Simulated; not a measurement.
**The valence band of H6C2SO2 as photoemission sees it**

Wanted: projected DOS of H6C2SO2, weighted into photoemission and X-ray emission spectra, at several levels of theory.

Program: an electronic-structure code. Level of theory: DFT, PBE, plane-wave PAW, default files, scalar-relativistic, in the first sound run; inputs show where later runs differ. Results are calculated unless marked as measured.

### Step 1. Set-up

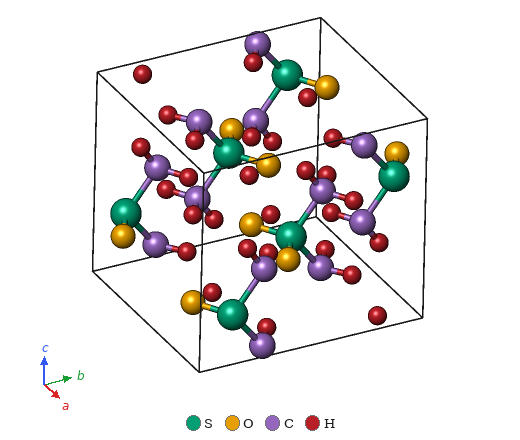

The starting structure, seen slightly off an axis (sulfur teal, oxygen orange, carbon purple, hydrogen red). This picture shows the conventional cell, with its axes. Bonds to atoms that aren't drawn are left out. Some periodic images of atoms are drawn too.

### Step 2. Self-consistent run, DOS and bands

The base run gives the projected DOS, from which the spectra are built. The DOS is taken on a denser mesh than the density.

input.yaml

```yaml
crystal:
  lattice:
    - [3.564495, -3.96597, 0.0]
    - [3.564495, 3.96597, 0.0]
    - [0.0, 0.0, 7.17658]
  atoms:
    - { symbol: S, position: [0.1443, 0.8557, 0.75] }
    - { symbol: S, position: [0.8557, 0.1443, 0.25] }
    - { symbol: O, position: [0.77852, 0.8771, 0.25] }
    - { symbol: O, position: [0.22148, 0.1229, 0.75] }
    - { symbol: O, position: [0.8771, 0.77852, 0.75] }
    - { symbol: O, position: [0.1229, 0.22148, 0.25] }
    - { symbol: C, position: [0.71864, 0.28136, 0.05721] }
    - { symbol: C, position: [0.28136, 0.71864, 0.55721] }
    - { symbol: C, position: [0.28136, 0.71864, 0.94279] }
    - { symbol: C, position: [0.71864, 0.28136, 0.44279] }
    - { symbol: H, position: [0.48639, 0.76513, 0.93668] }
    - { symbol: H, position: [0.51361, 0.23487, 0.43668] }
    - { symbol: H, position: [0.76513, 0.48639, 0.06332] }
    - { symbol: H, position: [0.23487, 0.51361, 0.56332] }
    - { symbol: H, position: [0.51361, 0.23487, 0.06332] }
    - { symbol: H, position: [0.48639, 0.76513, 0.56332] }
    - { symbol: H, position: [0.23487, 0.51361, 0.93668] }
    - { symbol: H, position: [0.76513, 0.48639, 0.43668] }
    - { symbol: H, position: [0.79577, 0.20423, 0.93325] }
    - { symbol: H, position: [0.20423, 0.79577, 0.43325] }
    - { symbol: H, position: [0.20423, 0.79577, 0.06675] }
    - { symbol: H, position: [0.79577, 0.20423, 0.56675] }
kpoints:
  mp_grid: { grid: [4, 4, 4] }
  band_path:
    path:
      - [[0.0, 0.0, 0.0], [-0.5, 0.5, 0.0], [-0.451947, 0.548053, 0.0]]
      - [[0.451947, 0.451947, 0.0], [0.0, 0.0, 0.0], [0.0, 0.0, 0.5], [0.451947, 0.451947, 0.5]]
      - [[-0.451947, 0.548053, 0.5], [-0.5, 0.5, 0.5], [-0.5, 0.5, 0.0]]
      - [[0.0, 0.0, 0.0], [0.0, 0.5, 0.0], [0.0, 0.5, 0.5]]
    npoints: 6
scf:
  occupations: { method: fermi_dirac, width: 0.02 }
  n_extra_bands: 40
hamiltonian:
  xc: pbe
  pseudopotentials: { kind: paw }
output:
  forces: true
  stress: true
  dos:
    projected:
      site_lists:
        S1: [0, 1]
        O3: [2, 3, 4, 5]
        C7: [6, 7, 8, 9]
        H11: [10, 11, 12, 13, 14, 15, 16, 17]
        H19: [18, 19, 20, 21]
    de: 0.05
    e_range: [-30, 12]
    nscf_kmesh: { grid: [8, 8, 6] }
  fatbands: true
```

Run with:

```sh
$ dft run input.yaml --threads 2 --pin off --max-ram 4096MiB --backend cpu --events-out ev --progress --plain --runs-dir out
```

Numbers of over 12 decimals in the logs are rounded to 6 here.

Log:

```text
scf.n_extra_bands = 40 over 32 filled bands (N_el = 64.0): the run solves 72 bands
Engine: dft, aarch64-unknown-linux-gnu
Pseudopotentials: kind: paw
Pseudopotential: S, paw, valence charge 6, recommended cutoff 420 eV (normal), S.paw
Pseudopotential: O, paw, valence charge 6, recommended cutoff 420 eV (normal), O.paw
Pseudopotential: C, paw, valence charge 4, recommended cutoff 420 eV (normal), C.paw
Pseudopotential: H, paw, valence charge 1, recommended cutoff 420 eV (normal), H.paw
Functional definition: PBE
  parameter kappa = 0.804
  parameter beta = 0.066725
  exchange = pbe_x(kappa = kappa, mu = beta*pi^2/3)
  correlation = pbe_c(beta = beta)
Crystal: 22 atoms, lattice volume = 202.906 Å³
Basis set: ecut = 420 eV, 3941 PW (Γ), exchange–correlation on 72×72×96 points (8 copies of the dense FFT grid, shifted against one another)
Bands: 72, of which v1, the nominal top of the filled ones, is band 32 counted from 1 (31 counted from 0)
Symmetry: 8 space group operations
Space group: Cmcm (ITA 63), of the structure as read, at distance tolerance 5.9e-5 Å
k-points: 21 of 64
Non-local potential: S, projectors of the file, l = 0: 2, l = 1: 2, l = 2: 2
Non-local potential: O, projectors of the file, l = 0: 2, l = 1: 2, l = 2: 1
Non-local potential: C, projectors of the file, l = 0: 2, l = 1: 2, l = 2: 1
Non-local potential: H, projectors of the file, l = 0: 2, l = 1: 1
PAW form: soft (Blöchl's): semilocal exchange-correlation on the pseudo side does not see the compensation charge
PAW one-centre angular grid: S, 110 points (default); XC on 64 Gauss nodes
PAW one-centre angular grid: O, 110 points (default); XC on 64 Gauss nodes
PAW one-centre angular grid: C, 110 points (default); XC on 64 Gauss nodes
PAW one-centre angular grid: H, 110 points (default); XC on 64 Gauss nodes
Initial density: superposition of atomic densities (neutral atoms: chi_scale 0, normalization atom), corrected by the library's trained network
Initial wavefunctions: pseudopotential atomic-orbital guess
Functional: x = pbe(κ = 0.804, μ = 0.219515), c = pbe(β = 0.066725)
SCF iter   1: F=—  HF=-5267.859212 eV  |F-HF|=—  |Δ(HF+E_count)|=         —  Δρ=4.82e-3  dr2=5.88e-2  ethr=1.77e-3  ⟨swp⟩=6.0  Hψ=7764  notcnv=0  defer=254
preconditioner: auto → Resta (q_TF=auto, 2.251 Å⁻¹)  ε∞=2.2  [insulator: Δε(μ)=6.408 eV  Ē_g=19.190 eV  σ=0.020 eV  W_gap=1.00  n_scr=36 (ndim 8)  ℏωp=20.9 eV  f_vac=0.081  D(μ)=0.00/eV (n_scr^D=0)  ε∞_Penn≈2.2]
SCF iter   2: F=—  HF=-5267.838085 eV  |F-HF|=—  |Δ(HF+E_count)|=   2.11e-2  Δρ=2.59e-3  dr2=9.02e-3  ethr=9.19e-5  ⟨swp⟩=2.9  Hψ=2343  notcnv=0  defer=704
SCF iter   3: F=—  HF=-5267.840689 eV  |F-HF|=—  |Δ(HF+E_count)|=   2.60e-3  Δρ=1.06e-3  dr2=2.11e-3  ethr=1.41e-5  ⟨swp⟩=2.0  Hψ=1417  notcnv=0  defer=704
SCF iter   4: F=—  HF=-5267.842051 eV  |F-HF|=—  |Δ(HF+E_count)|=   1.36e-3  Δρ=4.98e-4  dr2=4.83e-4  ethr=3.29e-6  ⟨swp⟩=3.0  Hψ=1494  notcnv=0  defer=704
SCF iter   5: F=—  HF=-5267.842292 eV  |F-HF|=—  |Δ(HF+E_count)|=   2.41e-4  Δρ=1.31e-4  dr2=3.42e-5  ethr=7.55e-7  ⟨swp⟩=2.1  Hψ=1281  notcnv=0  defer=704
SCF iter   6: F=—  HF=-5267.842556 eV  |F-HF|=—  |Δ(HF+E_count)|=   2.64e-4  Δρ=3.12e-5  dr2=2.81e-6  ethr=5.34e-8  ⟨swp⟩=2.1  Hψ=1365  notcnv=0  defer=704
SCF iter   7: F=-5267.842556 eV  HF=-5267.842556 eV  |F-HF|=9.46e-8  |Δ(HF+E_count)|=   1.22e-7  Δρ=7.18e-6  dr2=8.41e-8  ethr=1.56e-10  ⟨swp⟩=14.6  Hψ=10955  notcnv=0
SCF 1 converged in 7 iterations: F = -5267.842556 eV  dr2 = 8.41e-8
  greatest PAW one-centre occupation: 0.879 electrons in one spin orbital (limit 2), on the O atom at site 5 (counted from 0), in its partial waves of l = 0
NSCF: frozen V_eff on 58 k-points
NSCF: frozen V_eff on 84 k-points
SCF converged after 7 iterations
Free energy (F): -5267.842556 eV
Harris-Foulkes:  -5267.842556 eV  (|F-HF|=9.46e-8)
Internal energy: -5267.842556 eV  (E = F + TS)
E sigma→0 (E₀):  -5267.842556 eV
Fermi energy:    3.138885 eV
--- Per-component energies (eV) ---
  E_band       = -420.624556
  E_kinetic    = 1473.887573
  E_local      = -3755.607775  (includes V_loc(G=0)·N_el)
  E_nonlocal   = 375.701479
  E_hartree    = 1306.532302
  E_xc         = -794.275935
  E_vxc        = -935.013417  (∫ρ·V_xc dr)
  E_paw        = -2240.221914  (= ΣΔE_a)
  E_vpaw       = -192.648067  (= ΣTr[D̂ρ^β])
  E_aug_tail   = -0.006823  (compensation charges beyond the density's cutoff)
  E_ewald      = -1633.851464
  E_smearing   = -0.000000  (= −TS)
  E_closure    = 0.000000  (closes the sum)
  Σ components = -5267.842556   (vs F -5267.842556, Δ=0.00e0)
--- Forces (eV/Å), atoms counted from 1 ---
  atom   1  S      0.00000000    -1.28681251     0.00000000
  atom   2  S      0.00000000     1.28681251     0.00000000
  atom   3  O     -1.26195311    -0.79762375     0.00000000
  atom   4  O      1.26195311     0.79762375     0.00000000
  atom   5  O     -1.26195311     0.79762375     0.00000000
  atom   6  O      1.26195311    -0.79762375     0.00000000
  atom   7  C      0.00000000     0.60237696     0.23771159
  atom   8  C      0.00000000    -0.60237696     0.23771159
  atom   9  C      0.00000000    -0.60237696    -0.23771159
  atom  10  C      0.00000000     0.60237696    -0.23771159
  atom  11  H     -0.01337719     0.07115255    -0.00335349
  atom  12  H      0.01337719    -0.07115255    -0.00335349
  atom  13  H     -0.01337719    -0.07115255     0.00335349
  atom  14  H      0.01337719     0.07115255     0.00335349
  atom  15  H      0.01337719    -0.07115255     0.00335349
  atom  16  H     -0.01337719     0.07115255     0.00335349
  atom  17  H      0.01337719     0.07115255    -0.00335349
  atom  18  H     -0.01337719    -0.07115255    -0.00335349
  atom  19  H      0.00000000    -0.29466749    -0.41166701
  atom  20  H      0.00000000     0.29466749    -0.41166701
  atom  21  H      0.00000000     0.29466749     0.41166701
  atom  22  H      0.00000000    -0.29466749     0.41166701
  max |Σ_I F_I| component: 2.19e-16 eV/Å
--- Stress (GPa, compression-positive) ---
        6.413339       0.000000       0.000000
        0.000000       4.350814       0.000000
        0.000000       0.000000       3.510316
  P = ⅓ Tr σ = 4.7582 GPa (47.582 kbar)
--- Band table (eV; the first three rows and the last of 21) ---
  k-point 0: bands = [... 28 lower, -0.8963, -0.7804, -0.4093, -0.0532, 6.3253, 6.8182, 6.8417, 7.0467, ... 36 higher]
  k-point 1: bands = [... 28 lower, -0.8689, -0.6873, -0.4507, -0.2194, 6.5255, 6.9950, 7.0193, 7.5161, ... 36 higher]
  k-point 2: bands = [... 28 lower, -0.5708, -0.5708, -0.5579, -0.5579, 6.9268, 6.9268, 7.4817, 7.4817, ... 36 higher]
  k-point 20: bands = [... 28 lower, -0.4499, -0.4499, -0.2535, -0.2535, 7.6982, 7.6982, 8.0059, 8.0059, ... 36 higher]
```

It took 53 s on 2 threads of Arm Neoverse V2, shared host; peak memory 0.81 GiB.

In the SCF lines HF is the Harris–Foulkes energy and dr2 the Hartree energy of the density residual, in eV; the loop may stop once dr2 is under the threshold and the program's other checks hold. Hψ counts applications of the Hamiltonian.

This step gave:

* free energy: -5267.8426 eV
* Fermi energy: 3.139 eV
* symmetry operations: 8
* pressure: 4.758 GPa
* gap on the k-mesh: 6.379 eV
* zero of energy: valence-band maximum
* share of occupied states in no projected shell: 0.0185 of the occupied states in the window
* gap on the path: 6.378 eV
* least direct gap on the path: 6.378 eV
* valence top on path: 0 eV

The electronic bands at the labelled points (eV, zero at the valence-band maximum; v1 is the highest filled band, c1 the lowest empty one):

```
     point     v4     v3     v2     v1
         Γ  -0.84  -0.73  -0.36   0.00
         Y  -0.56  -0.36  -0.21  -0.16
        C0  -0.56  -0.36  -0.23  -0.16
jump to Σ0  -0.56  -0.36  -0.23  -0.16
         Γ  -0.84  -0.73  -0.36   0.00
         Z  -0.52  -0.52  -0.51  -0.51
        A0  -0.41  -0.41  -0.20  -0.20
jump to E0  -0.41  -0.41  -0.20  -0.20
         T  -0.40  -0.40  -0.20  -0.20
         Y  -0.56  -0.36  -0.21  -0.16
 jump to Γ  -0.84  -0.73  -0.36   0.00
         S  -0.53  -0.51  -0.29  -0.18
         R  -0.54  -0.54  -0.23  -0.23
```

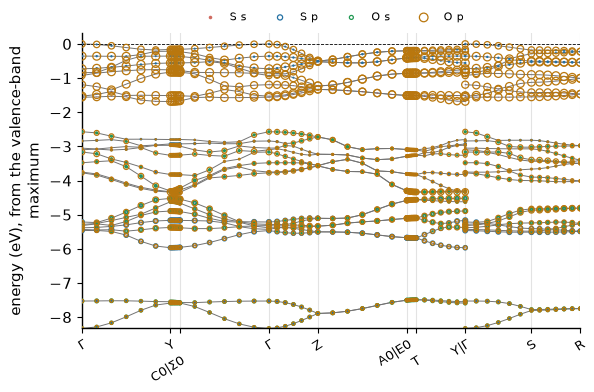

Electronic bands along the path; dots are coloured as in the legend, and their area grows with the weight.

The DOS has structure finer than the step of the table below, so its rows give means over 2.5 eV, whole bins alone (the curve runs from -22.8 to 15.1 eV). Peaks (eV: height): total -21.27: 40, -18.37: 40, -12.87: 21.7, -5.27: 21.3; O 2p -5.27: 5.84, -1.47: 15.9, -0.87: 11.7, -0.57: 16.2; C 2p -5.47: 5.25, -5.27: 5.91, -3.77: 5.76, -2.97: 9.22; H 1s -12.87: 3.76, -11.37: 5.83, -2.97: 5.37, 9.63: 4.27; C 2s -12.87: 7.81, -11.37: 9.96, -7.57: 1.66.

DOS against E, zero at the valence-band maximum; means over each step; 7 of 8 lines; values in states/eV/cell:

```
E (eV)  total     O 2p     C 2p     H 1s    C 2s    S 3p     O 2s
 -20.0  0.620   0.0674   0.0203  0.00814  0.0107  0.0226    0.292
 -17.5   1.60   0.0809  0.00363  0.00302  2.3e-5   0.401     1.09
 -15.0      0        0        0        0       0       0        0
 -12.5   2.96   0.0309   0.0691    0.685    1.26   0.524    0.218
 -10.0  0.238  0.00275  0.00175   0.0690   0.120  0.0414   7.7e-5
  -7.5   1.60    0.229    0.269    0.346   0.214  0.0268    0.270
  -5.0   6.55     1.71     2.11     1.07  0.0888   0.998    0.434
  -2.5   6.37     2.07     2.57     1.36  0.0216   0.106   0.0839
   0.0   4.68     3.69    0.593    0.153  0.0446  0.0392  0.00228
   2.5      0        0        0        0       0       0        0
   5.0      0        0        0        0       0       0        0
   7.5   6.01    0.631    0.877     1.07   0.332    1.28    0.175
  10.0   7.48    0.392     1.14     1.95   0.408   0.601   0.0317
  12.5   6.17    0.148    0.694     1.27   0.169   0.167   0.0189
```

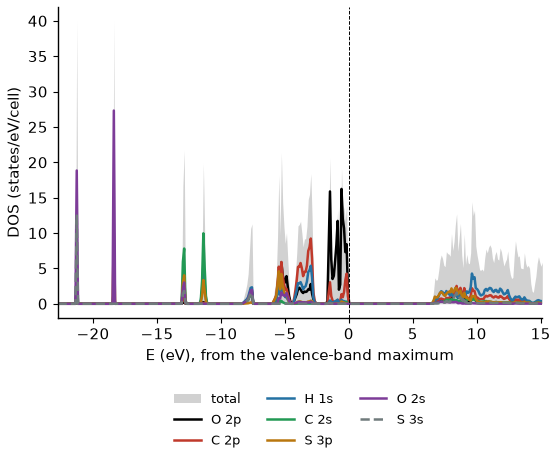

DOS, plotted against E.

Sums over each group's atoms; a table of it gives point samples, which can step over narrow peaks. The DOS of the group by E, zero at the valence-band maximum; 7 of 8 lines; values in states/eV:

```
E (eV)  O3: O 2p  C7: C 2p  H11: H 1s  C7: C 2s  S1: S 3p  H19: H 1s  O3: O 2s
 -10.0         0         0          0         0         0          0         0
  -7.5     0.710     0.841      0.658     0.748    0.0888      0.391     0.891
  -5.0      3.56      2.58      0.781    0.0911      1.63      0.433      1.28
  -2.5    0.0137    0.0156    0.00743    1.2e-5    3.7e-4     5.2e-6   0.00206
   0.0      2.03      1.04     0.0504    0.0625    0.0168     0.0147    7.8e-4
   2.5         0         0          0         0         0          0         0
   5.0         0         0          0         0         0          0         0
   7.5     0.533     0.552      0.819     0.355      1.20      0.582     0.215
  10.0     0.360      1.06       1.70     0.495     0.544      0.644    0.0319
  12.5     0.109     0.826       1.22     0.154     0.128      0.257   0.00981
  15.0    0.0953     0.223      0.272    0.0992     0.114      0.141    0.0143
```

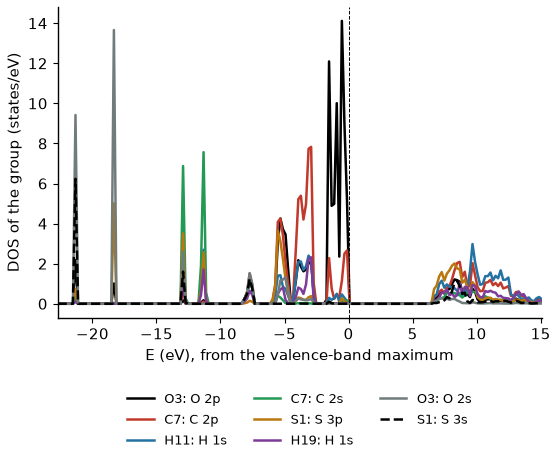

DOS of the group against E.

This run's widths, added to any smearing of the DOS itself: Gaussian 0.35 eV, Lorentzian 0.1 eV plus 0.08 an eV of depth. Intensity against binding energy, zero at the valence-band maximum; values in % of the maximum within 13 eV:

```
binding energy (eV)  60 eV  150 eV  1486.7 eV  9251.7 eV
                0.0   33.1    32.5       14.6       4.35
                2.5   12.5    11.7       10.2       6.43
                5.0   41.1    54.8       93.6       64.9
                7.5   11.7    19.9       70.4       86.0
               10.0   2.13    4.08       11.6       10.5
               12.5   6.89    15.7       52.4       50.9
               15.0   1.32    3.23       11.8       11.6
               17.5   3.83    11.4       45.4       41.9
               20.0   3.79    10.5       47.5       54.1
               22.5   2.59    6.85       33.2       41.7
```

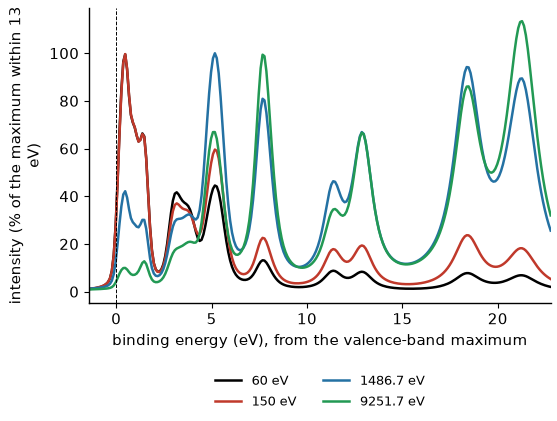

Intensity, plotted against binding energy.

Maxima picked by a test of local sharpness, so broad peaks and shoulders can be missing; peaks within 0.45 eV of a curve's cut are left out. Valence peaks, by row:

```
photon energy (eV)  binding energy (eV)  height (% of the maximum within 13 eV)  main shell  its share (%)
                60                21.25                                   6.894        O 2s          53.94
                60                 18.4                                   7.804        O 2s          74.12
                60                 12.9                                   8.367        C 2s          50.12
                60                 11.4                                   8.796        C 2s          67.85
                60                7.697                                   13.24        O 2p          35.68
                60                5.197                                   44.66        O 2p          57.96
                60                3.147                                   41.76        C 2p          46.68
                60                1.397                                   66.81        O 2p          92.42
                60               0.4475                                     100        O 2p          92.74
               150                21.25                                   18.26        O 2s          67.49
               150                 18.4                                   23.73        O 2s          80.74
               150                 12.9                                   19.41        C 2s          43.47
               150                 11.4                                   17.88        C 2s          67.15
               150                7.697                                   22.67        O 2s          37.41
               150                5.197                                   59.78        O 2p           43.6
               150                3.147                                   37.05        O 2p          46.59
               150                1.397                                   66.55        O 2p          93.42
               150               0.4475                                     100        O 2p          93.38
              1487                21.25                                    89.6        O 2s          59.88
              1487                 18.4                                   94.43        O 2s          88.36
              1487                 12.9                                   67.06        O 2s          35.04
              1487                 11.4                                   46.45        C 2s          66.39
              1487                7.697                                   81.36        O 2s           45.4
              1487                5.197                                     100        O 2s          54.74
              1487                3.797                                   32.41        O 2s           51.9
              1487                1.447                                   30.53        O 2p          72.99
              1487               0.4475                                   42.31        O 2p          79.93
              9252                21.25                                   113.6        S 3s          55.16
              9252                18.45                                   86.29        O 2s          89.73
              9252                 12.9                                   66.83        S 3s          39.88
              9252                11.45                                   34.73        C 2s          64.77
              9252                7.697                                     100        S 3s          57.26
              9252                5.147                                   67.27        O 2s          77.56
              9252                3.847                                   20.95        O 2s          75.01
              9252                1.447                                    12.8        S 3s          48.94
              9252               0.4475                                   10.06        O 2p          47.29
```

(Part 1 of 3 ends here.)

[Logs are printed without paths, hosts, clocks, repeated set-up lines and the standing remarks that a program may print on its own settings, such as how far it seeks lower states.]

[Hosts, paths, dates, database ids (printed as entryN), source tags and the programs' standing remarks are cut or masked in the printed files.]

[Maps of the electrostatic potential energy from the program leave out the sawtooth potential of an applied field or a dipole correction, so their vacuum need not be flat; work functions include it.]

[Peak lists hold at most the 14 tallest peaks of each spectrum; further lines can be left out.]
